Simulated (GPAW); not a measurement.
## Mg2Ge (Fm-3m): dielectric function

Aim: the dielectric function of Mg2Ge (Fm-3m), with and without local fields.

Main program and level: GPAW 26.7.0; LDA and many-body steps on it, plane waves.

The database entry behind the starting cell differs from later determinations by our own check (0.1 to 0.3 % short, probably kX units), so it need not match the best structure at ambient conditions.

**1. The starting structure**

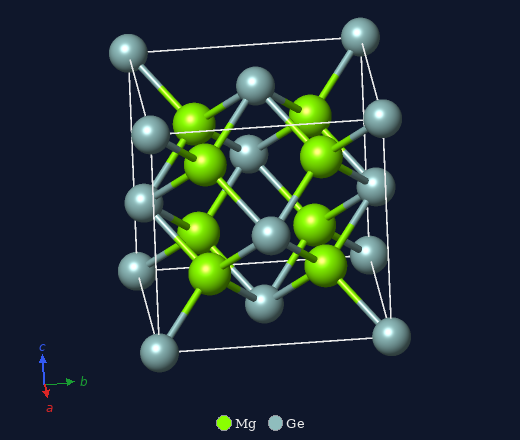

The starting structure, seen slightly off an axis (magnesium green, germanium teal). This picture shows the conventional cell, with its axes. Some periodic images of atoms are drawn too.

As a file:

```cif
data_structure
_symmetry_space_group_name_H-M 'P 1'
_symmetry_Int_Tables_number 1
_cell_length_a 4.5099
_cell_length_b 4.5099
_cell_length_c 4.5099
_cell_angle_alpha 60.000
_cell_angle_beta 60.000
_cell_angle_gamma 60.000
_cell_volume 64.86
loop_
_atom_site_label
_atom_site_type_symbol
_atom_site_fract_x
_atom_site_fract_y
_atom_site_fract_z
_atom_site_occupancy
Mg1 Mg 0.25000 0.25000 0.25000 1
Mg2 Mg 0.75000 0.75000 0.75000 1
Ge3 Ge 0.00000 0.00000 0.00000 1
```

The cell and positions come from the Crystallography Open Database and are kept as given unless a step says otherwise.

**2. Empty states on the mesh, 8×8×8 mesh, 86 bands**

This step: GPAW 26.7.0; DFT, LDA, plane waves, PAW.

The sums over transitions need many empty states on a uniform mesh; this step solves for them.

run.py reads:

```python
import json
import numpy as np
from gpaw.mpi import world
from gpaw import GPAW

calc = GPAW('gs.gpw').fixed_density(kpts={'size': (8, 8, 8), 'gamma': True},
    nbands=100,
    convergence={'bands': 86},
    txt='nscf.txt')
calc.write('full.gpw', mode='all')
res = {}
kpts = calc.get_ibz_k_points()
res['kpts'] = kpts
res['eigenvalues'] = [calc.get_eigenvalues(kpt=k) for k in range(len(kpts))]
res['n_electrons'] = calc.get_number_of_electrons()

if world.rank == 0:
    with open('result.json', 'w') as f:
        json.dump(res, f, default=lambda x: x.tolist())
```

Started as:

```bash
$ mpirun -n 8 gpaw python run.py
```

Numbers of over 12 decimals in the logs are rounded to 6 here.

Log:

```text
Diagonalizing LCAO Hamiltonian
Converting LCAO to pw mode
convergence criteria:
- Maximum integral of absolute [eigenst]ate change: 4e-08 eV^2 / valence electron
maximum number of iterations: 100

SCF iterations
|iter     |     time |      energy | eigst |  dens |
|iter:   1|  |             | +3.96 |       |
|iter:   2|  |             | +2.71 |       |
|iter:   3|  |             | +1.51 |       |
[...]
|iter:  10|  |             | -6.07 |       |
|iter:  11|  |             | -6.82 |       |
|iter:  12|  |             | -7.56c|       |
SCF steps: 12
  __  _  _
 | _ |_)|_||  |
 |__||  | ||/\| - 26.7.0

Input parameters:
  mode=PW(ecut=450.000000),
  convergence={'bands': 86},
  gpts=array([24, 24, 24]),
  kpts=MonkhorstPack(size=(8, 8, 8), gamma=True),
  maxiter=100,
  nbands=100,
  occupations=Occupations(name='fermi-dirac', width=0.001, fixmagmom=False),
  parallel={},
  xc=XC(name='LDA')
# Writing to full.gpw (mode='all')
  [... matrices ...]

timing:  # [seconds]
  Total: 0.055  # ━━━━━━━━━━━━━━━━━━━━━━━━━━━━━━━━━━━━━━━━━━━━━━━━━━━━━━━━━━━
```

It took 20 s on 8 MPI ranks of Arm Neoverse V1, shared host; peak memory 1.4 GiB; 2.6 min of CPU time.

Numbers from this step:

* gap: 0.1141 eV
* k of the valence top: 0, 0, 0
* k of the conduction bottom: 0.5, 0.5, 0
* least direct gap: 0.9275 eV
* k points computed: 29
* lowest point of the top converged band, above the valence top: 52.7996 eV

On this mesh the gap is 0.114 eV.

**3. RPA response**

The response function is computed on a frequency grid, with local fields up to the given cutoff.

This step: linear response, RPA, on LDA, plane waves, PAW.

run.py reads:

```python
import json
import numpy as np
from gpaw.mpi import world
from gpaw.response.df import DielectricFunction

df = DielectricFunction('full.gpw',
    ecut=50,
    nbands=86,
    eta=0.2,
    frequencies={'type': 'nonlinear', 'domega0': 0.05, 'omega2': 10.0},
    intraband=False,
    txt='df.txt')
res = {'optical': {}, 'eels': []}
for d in 'x':
    y0, y = df.get_dielectric_function(direction=d, xc='RPA', filename=None)
    res['optical'][d] = [y0.real, y0.imag, y.real, y.imag]
res['w'] = df.get_frequencies()
for q_c in [[0.125, 0, 0], [0.25, 0, 0], [0.5, 0, 0], [0.75, 0, 0], [1.25, 0, 0]]:
    res['eels'].append(df.get_eels_spectrum(q_c=q_c, xc='RPA', filename=None))

if world.rank == 0:
    with open('result.json', 'w') as f:
        json.dump(res, f, default=lambda x: x.tolist())
```

Started as:

```bash
$ mpirun -n 8 gpaw python run.py
```

Log:

```text
Using integrator: PointIntegrator
NonLinearFrequencyDescriptor(from 0.000 to 135.886 eV, 411 points)
Nonperiodic BCs:  [False False False]
Using integrator: PointIntegrator
NonLinearFrequencyDescriptor(from 0.000 to 135.886 eV, 411 points)
Nonperiodic BCs:  [False False False]

Calculating chi0 body with:
    Ground state adapter containing:
    Number of spins: 1
    Number of kpoints: 512
    Number of irreducible kpoints: 29
    Number of completely occupied states: 12
    Number of partially occupied states: 12
    Occupied states memory: 2.53125 M / cpu

    Linear response parametrization:
    q_c: [0.0, 0.0, 0.0]
    Number of frequency points: 411
    Planewave cutoff: 50.0
    Number of bands: 86
    Number of planewaves: 59
    Broadening (eta): 0.2
    comm.size: 8
    kncomm.size: 8
    blockcomm.size: 1

    Memory estimate of potentially large arrays:
        chi0_wGG: 21.830612 M / cpu
Integrating chi0 body.

Symmetries of q_c:
    Direct symmetries (Uq -> q): 48
    Indirect symmetries (TUq -> q): 0
In total 48 allowed symmetries.

  [... matrices ...]
29 groups of equivalent kpoints. 94.3359375% reduction.

Integral kind: spectral function

Calculating chi0 optical extensions with:
    Ground state adapter containing:
    Number of spins: 1
    Number of kpoints: 512
    Number of irreducible kpoints: 29
    Number of completely occupied states: 12
    Number of partially occupied states: 12
    Occupied states memory: 2.53125 M / cpu

    Linear response parametrization:
    Number of frequency points: 411
    Planewave cutoff: 50.0
    Number of bands: 86
    Number of planewaves: 59
    Broadening (eta): 0.2
Integrating chi0 head and wings.

Symmetries of q_c:
    Direct symmetries (Uq -> q): 48
    Indirect symmetries (TUq -> q): 0
In total 48 allowed symmetries.

  [... matrices ...]
29 groups of equivalent kpoints. 94.3359375% reduction.

Integral kind: spectral function wings

Calculating chi0 body with:
    Ground state adapter containing:
    Number of spins: 1
    Number of kpoints: 512
    Number of irreducible kpoints: 29
    Number of completely occupied states: 12
    Number of partially occupied states: 12
    Occupied states memory: 2.53125 M / cpu

    Linear response parametrization:
    q_c: [0.125, 0.0, 0.0]
    Number of frequency points: 411
    Planewave cutoff: 50.0
    Number of bands: 86
    Number of planewaves: 58
    Broadening (eta): 0.2
    comm.size: 8
    kncomm.size: 8
    blockcomm.size: 1

    Memory estimate of potentially large arrays:
        chi0_wGG: 21.096863 M / cpu
Integrating chi0 body.

Symmetries of q_c:
    Direct symmetries (Uq -> q): 6
    Indirect symmetries (TUq -> q): 0
In total 6 allowed symmetries.

  [... matrices ...]
120 groups of equivalent kpoints. 76.5625% reduction.

Integral kind: spectral function

[... 4 further calls ...]
```

It took 24 s on 8 MPI ranks; peak memory 2.2 GiB; 3.1 min of CPU time.

This step gave:

| Quantity | Value |
| --- | --- |
| ε at zero frequency | 19.45 |
| the same without local fields | 22.07 |

The static value is 19.45.

The ε₂ has structure finer than the step of the table below, so its rows give means over 2 eV, whole bins alone (the curve runs from 0 to 39.8 eV). Peaks (eV: height): xx, no local fields 2.4: 46.7; xx, local fields 2.6: 39.3.

RPA, broadening 0.2 eV. ε₂ against photon energy; means over each step:

```csv
photon energy (eV),"xx, no local fields","xx, local fields"
2,23.4,19.9
4,12.2,11.0
6,2.54,2.94
8,0.850,1.15
10,0.322,0.385
12,0.197,0.213
14,0.178,0.171
16,0.114,0.147
18,0.0864,0.128
20,0.0629,0.139
22,0.0360,0.111
24,0.0280,0.0710
26,0.0259,0.0577
28,0.0205,0.0496
30,0.0136,0.0303
32,0.00981,0.0165
34,0.00798,0.0110
36,0.00705,0.00872
38,0.00593,0.00692
```

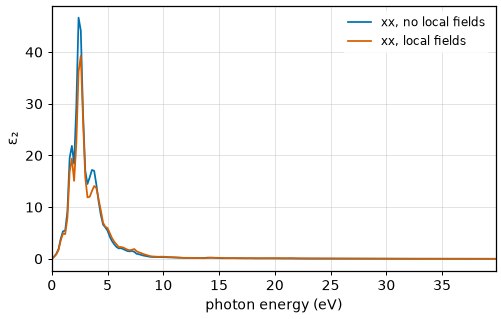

ε₂, plotted against photon energy.

The loss function, xx has structure finer than the step of the table below, so its rows give means over 5 eV, whole bins alone (the curve runs from 0 to 39.8 eV). Peaks (eV: height): 13.0: 6.13.

Optical limit, local fields. Loss function, xx against energy loss; means over each step:

```csv
energy loss (eV),"loss function, xx"
5,0.101
10,1.07
15,2.04
20,0.354
25,0.131
30,0.0509
35,0.0136
```

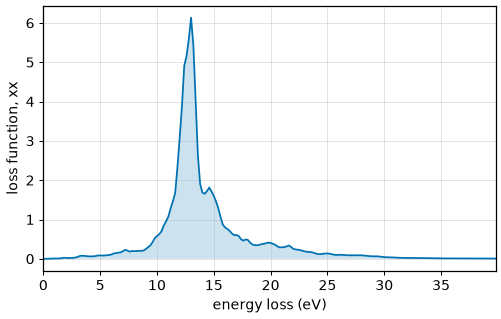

Loss function, xx against energy loss.

The -Im 1/eps(q) has structure finer than the step of the table below, so its rows give means over 5 eV, whole bins alone (the curve runs from 0 to 39.8 eV). Peaks (eV: height): q = 0.213 1/A 13.0: 4.96; q = 0.427 1/A 13.0: 3.87; q = 0.853 1/A 15.8: 2.34; q = 1.280 1/A 18.4: 1.36, 19.8: 1.53; q = 2.133 1/A 21.8: 0.390, 29.0: 0.449.

RPA, local fields; q along the first reciprocal vector. -Im 1/eps(q) against energy loss; means over each step:

| energy loss (eV) | q = 0.213 1/A | q = 0.427 1/A | q = 0.853 1/A | q = 1.280 1/A | q = 2.133 1/A |
| --- | --- | --- | --- | --- | --- |
| 5 | 0.0914 | 0.0804 | 0.0781 | 0.103 | 0.0823 |
| 10 | 1.09 | 0.821 | 0.453 | 0.290 | 0.147 |
| 15 | 1.93 | 2.05 | 1.67 | 0.663 | 0.203 |
| 20 | 0.351 | 0.392 | 0.712 | 1.17 | 0.297 |
| 25 | 0.0995 | 0.0926 | 0.112 | 0.285 | 0.340 |
| 30 | 0.0288 | 0.0358 | 0.0472 | 0.0884 | 0.364 |
| 35 | 0.0118 | 0.0140 | 0.0227 | 0.0326 | 0.206 |

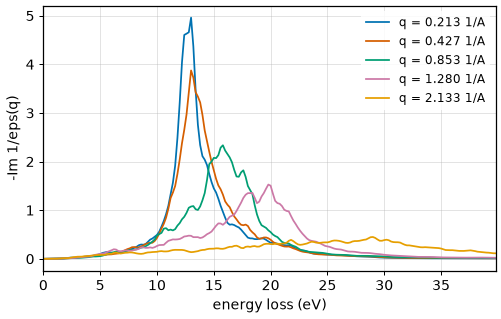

-Im 1/eps(q) against energy loss.

**4. ALDA response**

This step: linear response, ALDA, on LDA, plane waves, PAW.

run.py: that of step 3 with these lines changed.

```diff
@@ -14,7 +14,7 @@
 for d in 'x':
-    y0, y = df.get_dielectric_function(direction=d, xc='RPA', filename=None)
+    y0, y = df.get_dielectric_function(direction=d, xc='ALDA', filename=None)
     res['optical'][d] = [y0.real, y0.imag, y.real, y.imag]
 res['w'] = df.get_frequencies()
-for q_c in [[0.125, 0, 0], [0.25, 0, 0], [0.5, 0, 0], [0.75, 0, 0], [1.25, 0, 0]]:
-    res['eels'].append(df.get_eels_spectrum(q_c=q_c, xc='RPA', filename=None))
+for q_c in [[0.5, 0, 0]]:
+    res['eels'].append(df.get_eels_spectrum(q_c=q_c, xc='ALDA', filename=None))
```

Started as:

```bash
$ mpirun -n 8 gpaw python run.py
```

Log:

```text
Using integrator: PointIntegrator
NonLinearFrequencyDescriptor(from 0.000 to 135.886 eV, 411 points)
Nonperiodic BCs:  [False False False]
Using integrator: PointIntegrator
NonLinearFrequencyDescriptor(from 0.000 to 135.886 eV, 411 points)
Nonperiodic BCs:  [False False False]

Calculating chi0 body with:
    Ground state adapter containing:
    Number of spins: 1
    Number of kpoints: 512
    Number of irreducible kpoints: 29
    Number of completely occupied states: 12
    Number of partially occupied states: 12
    Occupied states memory: 2.53125 M / cpu

    Linear response parametrization:
    q_c: [0.0, 0.0, 0.0]
    Number of frequency points: 411
    Planewave cutoff: 50.0
    Number of bands: 86
    Number of planewaves: 59
    Broadening (eta): 0.2
    comm.size: 8
    kncomm.size: 8
    blockcomm.size: 1

    Memory estimate of potentially large arrays:
        chi0_wGG: 21.830612 M / cpu
Integrating chi0 body.

Symmetries of q_c:
    Direct symmetries (Uq -> q): 48
    Indirect symmetries (TUq -> q): 0
In total 48 allowed symmetries.

  [... matrices ...]
29 groups of equivalent kpoints. 94.3359375% reduction.

Integral kind: spectral function

Calculating chi0 optical extensions with:
    Ground state adapter containing:
    Number of spins: 1
    Number of kpoints: 512
    Number of irreducible kpoints: 29
    Number of completely occupied states: 12
    Number of partially occupied states: 12
    Occupied states memory: 2.53125 M / cpu

    Linear response parametrization:
    Number of frequency points: 411
    Planewave cutoff: 50.0
    Number of bands: 86
    Number of planewaves: 59
    Broadening (eta): 0.2
Integrating chi0 head and wings.

Symmetries of q_c:
    Direct symmetries (Uq -> q): 48
    Indirect symmetries (TUq -> q): 0
[...]
In total: 0.999992 of the surface norm square could be covered on average

    RSHE of atom 2
      (l,m)   max weight  avg weight  included
[...]
[... further lines of this kind ...]
      In total: 1.000000 of the surface norm square is covered on average
      In total: 1.000000 of the surface norm square could be covered on average

  [... matrices ...]

Calculating chi0 body with:
    Ground state adapter containing:
    Number of spins: 1
    Number of kpoints: 512
    Number of irreducible kpoints: 29
    Number of completely occupied states: 12
    Number of partially occupied states: 12
    Occupied states memory: 2.53125 M / cpu

    Linear response parametrization:
    q_c: [0.5, 0.0, 0.0]
    Number of frequency points: 411
    Planewave cutoff: 50.0
    Number of bands: 86
    Number of planewaves: 52
    Broadening (eta): 0.2
    comm.size: 8
    kncomm.size: 8
    blockcomm.size: 1

    Memory estimate of potentially large arrays:
        chi0_wGG: 16.957763671875 M / cpu
Integrating chi0 body.

Symmetries of q_c:
    Direct symmetries (Uq -> q): 12
    Indirect symmetries (TUq -> q): 0
In total 12 allowed symmetries.

  [... matrices ...]
65 groups of equivalent kpoints. 87.3046875% reduction.

Integral kind: spectral function

Calculating ALDA kernel
Calculating f(G)
    Calculating PAW corrections

    RSHE of atom 0
      (l,m)   max weight  avg weight  included
[...]
(4,-2)  0.00000000  0.00000000  yes
      (4,-1)  0.00000000  0.00000000  yes
      In total: 0.999992 of the surface norm square is covered on average
      In total: 0.999992 of the surface norm square could be covered on average

    RSHE of atom 1
      (l,m)   max weight  avg weight  included
[... further lines of this kind ...]
      In total: 0.999992 of the surface norm square is covered on average
      In total: 0.999992 of the surface norm square could be covered on average

    RSHE of atom 2
      (l,m)   max weight  avg weight  included
      In total: 1.000000 of the surface norm square is covered on average
      In total: 1.000000 of the surface norm square could be covered on average
```

Run time: 9.2 s. Hardware: 8 MPI ranks; peak memory 2.2 GiB.

This step gave:

```
ε at zero frequency           : 20.65
the same without local fields : 22.07
```

The static value is 20.65.

The ε₂ has structure finer than the step of the table below, so its rows give means over 2 eV, whole bins alone (the curve runs from 0 to 39.8 eV). Peaks (eV: height): xx, no local fields 2.4: 46.7; xx, local fields 2.6: 40.8.

ALDA, broadening 0.2 eV. Table of ε₂ by photon energy; means over each step:

```
photon energy (eV)  xx, no local fields  xx, local fields
                 2                 23.4              21.5
                 4                 12.2              11.1
                 6                 2.54              2.81
                 8                0.850              1.04
                10                0.322             0.357
                12                0.197             0.200
                14                0.178             0.173
                16                0.114             0.141
                18               0.0864             0.124
                20               0.0629             0.122
                22               0.0360            0.0839
                24               0.0280            0.0536
                26               0.0259            0.0466
                28               0.0205            0.0425
                30               0.0136            0.0251
                32              0.00981            0.0144
                34              0.00798            0.0101
                36              0.00705           0.00800
                38              0.00593           0.00623
```

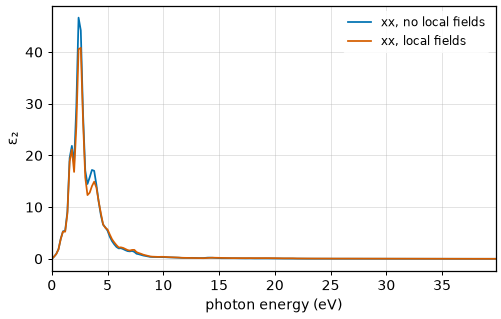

ε₂ against photon energy.

**5. RPA response, local-field cutoff (8×8×8 mesh, 86 bands, screening to 15 eV, broadening 0.2 eV)**

This step: linear response, RPA, on LDA, plane waves, PAW.

run.py: that of step 4 with these lines changed.

```diff
@@ -6,3 +6,3 @@
 df = DielectricFunction('full.gpw',
-    ecut=50,
+    ecut=15,
     nbands=86,
@@ -14,3 +14,3 @@
 for d in 'x':
-    y0, y = df.get_dielectric_function(direction=d, xc='ALDA', filename=None)
+    y0, y = df.get_dielectric_function(direction=d, xc='RPA', filename=None)
     res['optical'][d] = [y0.real, y0.imag, y.real, y.imag]
@@ -18,3 +18,3 @@
 for q_c in [[0.5, 0, 0]]:
-    res['eels'].append(df.get_eels_spectrum(q_c=q_c, xc='ALDA', filename=None))
+    res['eels'].append(df.get_eels_spectrum(q_c=q_c, xc='RPA', filename=None))
```

Started as:

```bash
$ mpirun -n 8 gpaw python run.py
```

Log:

```text
Using integrator: PointIntegrator
NonLinearFrequencyDescriptor(from 0.000 to 135.886 eV, 411 points)
Nonperiodic BCs:  [False False False]
Using integrator: PointIntegrator
NonLinearFrequencyDescriptor(from 0.000 to 135.886 eV, 411 points)
Nonperiodic BCs:  [False False False]

Calculating chi0 body with:
    Ground state adapter containing:
    Number of spins: 1
    Number of kpoints: 512
    Number of irreducible kpoints: 29
    Number of completely occupied states: 12
    Number of partially occupied states: 12
    Occupied states memory: 2.53125 M / cpu

    Linear response parametrization:
    q_c: [0.0, 0.0, 0.0]
    Number of frequency points: 411
    Planewave cutoff: 15.0
    Number of bands: 86
    Number of planewaves: 15
    Broadening (eta): 0.2
    comm.size: 8
    kncomm.size: 8
    blockcomm.size: 1

    Memory estimate of potentially large arrays:
        chi0_wGG: 1.411057 M / cpu
Integrating chi0 body.

Symmetries of q_c:
    Direct symmetries (Uq -> q): 48
    Indirect symmetries (TUq -> q): 0
In total 48 allowed symmetries.

  [... matrices ...]
29 groups of equivalent kpoints. 94.3359375% reduction.

Integral kind: spectral function

Calculating chi0 optical extensions with:
    Ground state adapter containing:
    Number of spins: 1
    Number of kpoints: 512
    Number of irreducible kpoints: 29
    Number of completely occupied states: 12
    Number of partially occupied states: 12
    Occupied states memory: 2.53125 M / cpu

    Linear response parametrization:
    Number of frequency points: 411
    Planewave cutoff: 15.0
    Number of bands: 86
    Number of planewaves: 15
    Broadening (eta): 0.2
Integrating chi0 head and wings.

Symmetries of q_c:
    Direct symmetries (Uq -> q): 48
    Indirect symmetries (TUq -> q): 0
In total 48 allowed symmetries.

  [... matrices ...]
29 groups of equivalent kpoints. 94.3359375% reduction.

Integral kind: spectral function wings

Calculating chi0 body with:
    Ground state adapter containing:
    Number of spins: 1
    Number of kpoints: 512
    Number of irreducible kpoints: 29
    Number of completely occupied states: 12
    Number of partially occupied states: 12
    Occupied states memory: 2.53125 M / cpu

    Linear response parametrization:
    q_c: [0.5, 0.0, 0.0]
    Number of frequency points: 411
    Planewave cutoff: 15.0
    Number of bands: 86
    Number of planewaves: 8
    Broadening (eta): 0.2
    comm.size: 8
    kncomm.size: 8
    blockcomm.size: 1

    Memory estimate of potentially large arrays:
        chi0_wGG: 0.4013671875 M / cpu
Integrating chi0 body.

Symmetries of q_c:
    Direct symmetries (Uq -> q): 12
    Indirect symmetries (TUq -> q): 0
In total 12 allowed symmetries.

  [... matrices ...]
65 groups of equivalent kpoints. 87.3046875% reduction.

Integral kind: spectral function
```

Elapsed: 7.7 s, on 8 MPI ranks; peak memory 1.9 GiB.

Numbers from this step:

```
ε at zero frequency           : 20.24
the same without local fields : 22.07
```

The static value is 20.24.

The ε₂ has structure finer than the step of the table below, so its rows give means over 2.5 eV, whole bins alone (the curve runs from 0 to 39.8 eV). Peaks (eV: height): xx, no local fields 2.40: 46.7; xx, local fields 2.60: 39.3.

RPA, broadening 0.2 eV. ε₂ against photon energy; means over each step:

| photon energy (eV) | xx, no local fields | xx, local fields |
| --- | --- | --- |
| 2.5 | 23.0 | 20.0 |
| 5.0 | 6.49 | 6.44 |
| 7.5 | 1.15 | 1.41 |
| 10.0 | 0.321 | 0.372 |
| 12.5 | 0.179 | 0.178 |
| 15.0 | 0.155 | 0.165 |
| 17.5 | 0.0928 | 0.130 |
| 20.0 | 0.0635 | 0.134 |
| 22.5 | 0.0325 | 0.102 |
| 25.0 | 0.0271 | 0.0669 |
| 27.5 | 0.0223 | 0.0592 |
| 30.0 | 0.0136 | 0.0304 |
| 32.5 | 0.00944 | 0.0147 |
| 35.0 | 0.00730 | 0.00895 |
| 37.5 | 0.00627 | 0.00670 |

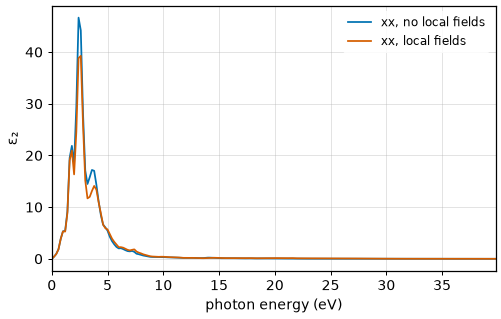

ε₂, plotted against photon energy.

[end of part 1 of 2]

[Paths, hosts, dates, memory and timing lines, banners, echoed tables and standing remarks are left out of the program output.]

[Logs are printed without paths, hosts, clocks, repeated set-up lines and the standing remarks that a program may print on its own settings, such as how far it seeks lower states.]

[Runs of the session that timed out or met a known fault of the program may be left out.]

[Hosts, paths, dates, database ids (printed as entryN), source tags and the programs' standing remarks are cut or masked in the printed files.]
